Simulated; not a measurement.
**MnHg (Pm-3m): exchange couplings and spin waves**

How strongly are the moments of MnHg (Pm-3m) coupled, and at what temperature would they order?

Method: DFT LDA, scalar-relativistic, plane waves, PAW.

## (1) The structure to begin with

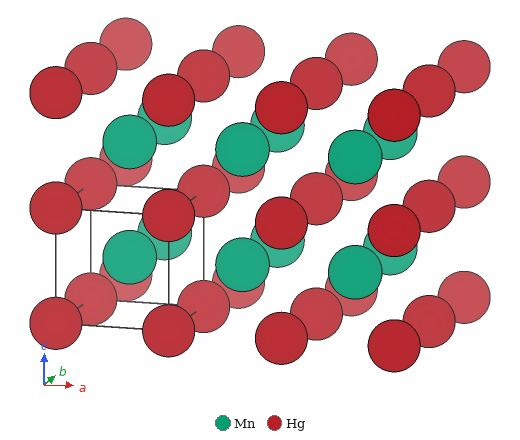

The starting structure, seen slightly off an axis (manganese teal, mercury red). 3×2×2 cells are drawn. Atoms on the faces are drawn again on the opposite ones.

Coordinates:

```
CELL_PARAMETERS angstrom
3.31500 0.00000 0.00000
0.00000 3.31500 0.00000
0.00000 0.00000 3.31500
ATOMIC_POSITIONS crystal
Mn 0.50000 0.50000 0.50000
Hg 0.00000 0.00000 0.00000
```

The cell is the deposited one, not relaxed. An earlier run on this cell at LDA gave -9.86 GPa at 18.215 Å³/atom (10×10×10 mesh), a metal on this mesh, spin moments in the atoms' spheres Mn 3.75 μB. The cell is stretched at this level.

## (2) Exchange couplings, spin waves and anisotropy by the force theorem

File input.yaml:

```yaml
crystal:
  lattice:
    - [3.3150005801, 0.0, 0.0]
    - [0.0, 3.3150005801, 0.0]
    - [0.0, 0.0, 3.3150005801]
  atoms:
    - { symbol: Mn, position: [0.5, 0.5, 0.5], spin: 4.13 }
    - { symbol: Hg, position: [0.0, 0.0, 0.0] }
basis:
  ecutwfc: 420
  ecutrho_ratio: 4
kpoints:
  mp_grid: { grid: [10, 10, 10] }
  band_path:
    path:
      - [[0.0, 0.0, 0.0], [0.0, 0.5, 0.0], [0.5, 0.5, 0.0], [0.0, 0.0, 0.0], [0.5, 0.5, 0.5], [0.0, 0.5, 0.0]]
      - [[0.5, 0.5, 0.5], [0.5, 0.5, 0.0]]
    npoints: 6
hamiltonian:
  xc: lda
scf:
  occupations: { method: gaussian, width: 0.05 }
  lower_state_search: "off"
output:
  forces: true
  stress: true
  eigenvalues: true
  populations: true
  eigenstates:
    nscf_kmesh: { grid: [10, 10, 10] }
    top_band: c40
    exchange_couplings: { magnetic: [{ site: 0 }] }
    magnetocrystalline_anisotropy: {}
magnetization:
  spin_polarized: true
checkpoint:
  read: start.run
  write: ck
  compress: false
  write_wavefunctions: false
  write_every: 100000
```

start.run is the folder with the converged state of an earlier run on this cell.

On the command line:

```bash
> dft run input.yaml --threads 4 --pin off --max-ram 9216MiB --backend cpu --events-out ev --progress --plain --runs-dir out
```

What it wrote:

```text
Warning: checkpoint.read: spin seed differs: saved dc934aeeb8f2…, current cc11c045f917…; the loaded state replaces the seed-built initial guess (but the starting_ns of a DFT+U solve that opens without the state's occupation matrices), so the run may converge into the producing seed's basin, or, where the symmetry group that follows from this deck's starting moments and starting_ns does not hold the saved magnetisation, lose that magnetisation at its first build. Where atoms have moved since the state was saved, this difference can also decide whether moments are moved with them. A self-consistent run of this deck without the state starts from its starting moments and, under a DFT+U term, its starting_ns
Warning: RAYON_NUM_THREADS=4 ignored (pool sized by the plan → 4); use --threads N
Engine: dft, aarch64-unknown-linux-gnu
Pseudopotentials: kind: paw
Pseudopotential: Mn, paw, valence charge 15, recommended cutoff 420 eV (normal), Mn.paw
Pseudopotential: Hg, paw, valence charge 20, recommended cutoff 420 eV (normal), Hg.paw
Functional definition: SPW92
  exchange = slater_x
  correlation = pw_c
Crystal: 2 atoms, lattice volume = 36.429 Å³
Basis set: ecut = 420 eV, 739 PW (Γ)
Bands: 24, of which v1, the nominal top of the filled ones, is band 18 counted from 1 (17 counted from 0)
Symmetry: 48 space group operations
Space group: Pm-3m (ITA 221), of the structure as read, at distance tolerance 3.3e-5 Å
Magnetic group: BNS 221.92 (UNI 1594), of the structure as read, at distance tolerance 3.3e-5 Å
k-points: 56 of 1000
Non-local potential: Mn, projectors of the file, l = 0: 3, l = 1: 2, l = 2: 3, l = 3: 1
Non-local potential: Hg, projectors of the file, l = 0: 3, l = 1: 2, l = 2: 2, l = 3: 1
PAW form: soft (Blöchl's): semilocal exchange-correlation on the pseudo side does not see the compensation charge
PAW frozen core: Mn, regenerated for the run's functional, and the local potential with it (the file was generated under x = pbe(κ = 0.804, μ = 0.2195149727645171), c = pbe(β = 0.06672455060314922))
PAW frozen core: Hg, regenerated for the run's functional, and the local potential with it (the file was generated under x = pbe(κ = 0.804, μ = 0.2195149727645171), c = pbe(β = 0.06672455060314922))
PAW one-centre angular grid: Mn, 590 points (default); XC on 64 Gauss nodes
PAW one-centre angular grid: Hg, 590 points (default); XC on 64 Gauss nodes
Initial density: read from a saved state, or passed on in memory by an earlier SCF of this step, an earlier step, the calling program or the single point that the run made first
Stability of the state it starts from, as read at its close in the collinear treatment: not read negative (Ritz values of 1 − χ₀K, real part plus size of imaginary part, from 1.1 to 1.6, by its mixing steps under the symmetry group of the SCF that read it); its run was given moments
Starting moments: Σ|m| = 4.13 μB on 1 of 2 sites; this step starts from the density that it was given
Initial wavefunctions: pseudopotential atomic-orbital guess
Functional: x = slater, c = lda
iter 1 solved again at ethr=1.28e-8 eV; its pass at ethr=3.10e-3 eV (dr2=4.50e-6 eV) is discarded
SCF iter   1: F=—  HF=-17362.620370 eV  |F-HF|=—  |Δ(HF+E_count)|=         —  Δρ=9.11e-6 (↑9.11e-6 ↓6.83e-6)  dr2=8.11e-8  dr2_m=8.44e-10  M=3.808 μB ∫|m|=3.997 μB  β_m=0.30  ethr=1.28e-8  ⟨swp⟩=3.2  Hψ=18652  notcnv=0
preconditioner: auto → Kerker (q_TF=auto, 2.710 Å⁻¹)  [metal: Δε(μ)=0.012 eV  Ē_g=10.404 eV  σ=0.050 eV  W_gap=0.13  n_scr=18 (ndim 8)  ℏωp=26.8 eV  f_vac=0.000  D(μ)=3.01/eV (n_scr^D=32)]
spin=Collinear: Kerker preconditioning applied to the charge; magnetization (m = ρ↑ − ρ↓) channel mixes plain (no charge-response kernel on spin).
SCF iter   2: F=-17362.620370 eV  HF=-17362.620370 eV  |F-HF|=5.16e-9  |Δ(HF+E_count)|=   8.73e-9  Δρ=3.70e-6 (↑3.70e-6 ↓3.11e-6)  dr2=1.44e-8  dr2_m=1.24e-10  M=3.808 μB ∫|m|=3.997 μB  ethr=2.32e-10  ⟨swp⟩=5.8  Hψ=9447  notcnv=0
SCF 1 converged in 2 iterations: F = -17362.620370 eV  dr2 = 1.44e-8
NSCF: frozen V_eff on 38 k-points
NSCF: frozen V_eff on 56 k-points
Magnetocrystalline anisotropy: 0 of 56 k-points coupled
Magnetocrystalline anisotropy: 56 of 56 k-points coupled
Exchange couplings: 0 of 2 parts done
Exchange couplings: 1 of 2 parts done
Exchange couplings: 0 of 3 parts done
Exchange couplings: 1 of 3 parts done
Exchange couplings: 2 of 3 parts done
SCF converged after 2 iterations
Magnetization: 3.8078 μB (19.4039 up, 15.5961 down)
Absolute magnetization: 4.0015 μB (∫|ρ↑−ρ↓|, with the PAW one-centre terms)
Spin contamination: 0.1185 ħ² per cell (⟨S²⟩ above its minimum at these occupations)
Per-site moments (μB) at R_I (Å): [(3.753934513555099, 1.1842358203197847), (-0.024378620333569797, 1.1842358203197847)]
Free energy (F): -17362.620370 eV
Harris-Foulkes:  -17362.620370 eV  (|F-HF|=5.16e-9)
Internal energy: -17362.616607 eV  (E = F + TS)
E sigma→0 (E₀):  -17362.618488 eV
Entropy (-TS):   -0.003764 eV (-1.882 meV/atom)
Fermi energy:    15.765404 eV
--- Per-component energies (eV) ---
  E_band       = -605.129414
  E_kinetic    = 905.059637
  E_local      = -4260.401898  (includes V_loc(G=0)·N_el)
  E_nonlocal   = 332.058256
  E_hartree    = 1787.545342
  E_xc         = -330.188224
  E_vxc        = -405.128997  (∫ρ·V_xc dr)
  E_paw        = -10901.180187  (= ΣΔE_a)
  E_vpaw       = -751.814187  (= ΣTr[D̂ρ^β])
  E_aug_tail   = 0.000882  (compensation charges beyond the density's cutoff)
  E_ewald      = -4896.470461
  E_core_change = 0.960046  (= ΣΔE_core)
  E_smearing   = -0.003764  (= −TS)
  E_closure    = 0.000000  (closes the sum)
  Σ components = -17362.620370   (vs F -17362.620370, Δ=0.00e0)
--- Forces (eV/Å), atoms counted from 1 ---
  atom   1  Mn     0.00000000    -0.00000000     0.00000000
  atom   2  Hg    -0.00000000     0.00000000     0.00000000
  max |Σ_I F_I| component: 1.21e-28 eV/Å
--- Stress (GPa, compression-positive) ---
       -9.857139       0.000000       0.000000
        0.000000      -9.857139       0.000000
        0.000000       0.000000      -9.857139
  P = ⅓ Tr σ = -9.8571 GPa (-98.571 kbar)
--- Band table (eV; the first three rows and the last of 112) ---
  k-point 0 ↑: bands = ["-99.8094", "-64.6486", "-48.0740", "-48.0740", "-48.0740", "-33.7505", "-33.7505", "-33.7505", "6.1412", "7.6103", "7.6103", "8.7626", "8.7626", "8.7626", "13.1262", "13.1262", "13.9630", "13.9630", "13.9630", "20.6029", "20.6029", "20.6029", "24.3686", "27.0869"]
  k-point 1 ↑: bands = ["-99.8094", "-64.6485", "-48.0752", "-48.0739", "-48.0739", "-33.7522", "-33.7504", "-33.7504", "6.2966", "7.6364", "7.6844", "8.7308", "8.7308", "8.7766", "13.0928", "13.1432", "13.8763", "13.8763", "13.9423", "19.4278", "20.9056", "20.9056", "24.9925", "27.0867"]
  k-point 2 ↑: bands = ["-99.8094", "-64.6483", "-48.0782", "-48.0737", "-48.0737", "-33.7565", "-33.7502", "-33.7502", "6.7229", "7.7064", "7.9236", "8.6487", "8.6487", "8.8139", "13.0034", "13.1548", "13.6712", "13.6712", "13.8878", "17.4197", "21.7474", "21.7474", "25.4324", "27.0870"]
  k-point 55 ↓: bands = ["-99.7878", "-60.7922", "-48.0629", "-48.0629", "-48.0629", "-30.0145", "-30.0145", "-30.0145", "7.8437", "7.8437", "7.8437", "9.4124", "9.4124", "14.2354", "14.2354", "14.2354", "16.0999", "17.5565", "17.5565", "21.4289", "21.4289", "21.4289", "21.4561", "21.4561"]
--- Löwdin populations: 2 sites ---
  site symbol       q [e]    m [muB]
     0     Mn     14.8631     3.9080
     1     Hg     19.3442     0.0057
  spilling = 0.022646 (of n_electrons = 35.000000)
```

Wall time 35 s (4 threads of Arm Neoverse V1, shared host); peak memory 0.9 GiB.

Read off: volume 18.215 Å³/atom, pressure -9.86 GPa, a metal on this mesh, spin moments in the atoms' spheres Mn 3.75 μB.

The couplings, shell by shell. The energy is minus the sum of J e_i·e_j over ordered pairs of unit vectors, so each pair counts twice and positive J favours parallel moments:

| atom | partner | distance (Å) | neighbours | J (meV) |
| --- | --- | --- | --- | --- |
| Mn1 | Mn1 | 3.31 | 6 | -7.158 |
| Mn1 | Mn1 | 4.69 | 12 | 5.141 |
| Mn1 | Mn1 | 5.74 | 8 | -6.938 |
| Mn1 | Mn1 | 6.63 | 6 | 0.375 |
| Mn1 | Mn1 | 7.41 | 24 | 0.411 |
| Mn1 | Mn1 | 8.12 | 24 | 0.249 |
| Mn1 | Mn1 | 9.38 | 12 | -0.373 |
| Mn1 | Mn1 | 9.95 | 6 | 0.292 |
| Mn1 | Mn1 | 9.95 | 24 | -0.463 |
| Mn1 | Mn1 | 10.48 | 24 | -0.341 |
| Mn1 | Mn1 | 10.99 | 24 | -0.176 |
| Mn1 | Mn1 | 11.48 | 8 | 0.476 |
| Mn1 | Mn1 | 11.95 | 24 | -0.039 |
| Mn1 | Mn1 | 12.40 | 48 | 0.059 |

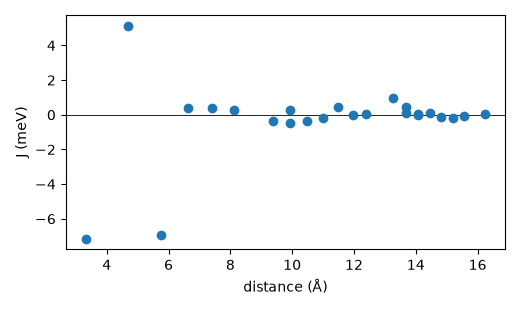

Exchange coupling against distance.

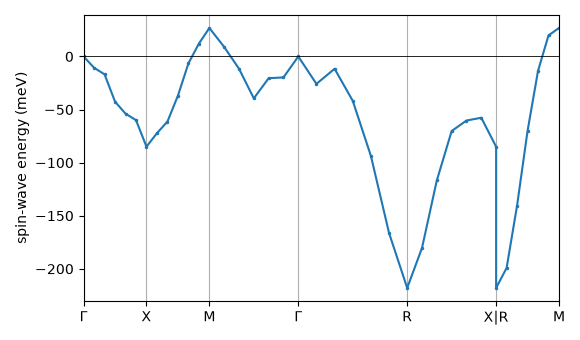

Adiabatic spin waves along the path; negative energies mark an unstable state.

Anisotropy by the force theorem, counted from the first direction:

| direction | energy (meV/cell) | spread over meshes (meV/cell) |
| --- | --- | --- |
| (0.00, 0.00, 1.00) | 0.0000 | 0.000 |
| (0.71, 0.71, 0.00) | 0.0076 | 0.642 |
| (0.58, 0.58, 0.58) | 0.0115 | 0.460 |

## (3) What came out

| quantity | value |
| --- | --- |
| strongest shell | Mn–Mn at 4.69 Å, J = 5.141 meV × 12 |
| highest spin wave on the path | 26.8 meV |
| mean-field ordering temperature | 1288 K at q = (-0.50, -0.50, -0.50) |
| anisotropy | not resolved |

The shell that weighs most is Mn–Mn at 4.69 Å and favours parallel moments. A spin-wave branch goes negative, so this collinear order is unstable against turning the moments. Mean-field theory leaves out fluctuations and tends to put the ordering too high. The program gives no random-phase temperature (state not lowest). The couplings belong to the order typed, which need not be the compound's real one. The anisotropy, 0.0115 meV per cell, is smaller than its spread over meshes, so no easy axis is named. Spin–orbit coupling enters the anisotropy alone, not the self-consistent state or the couplings.
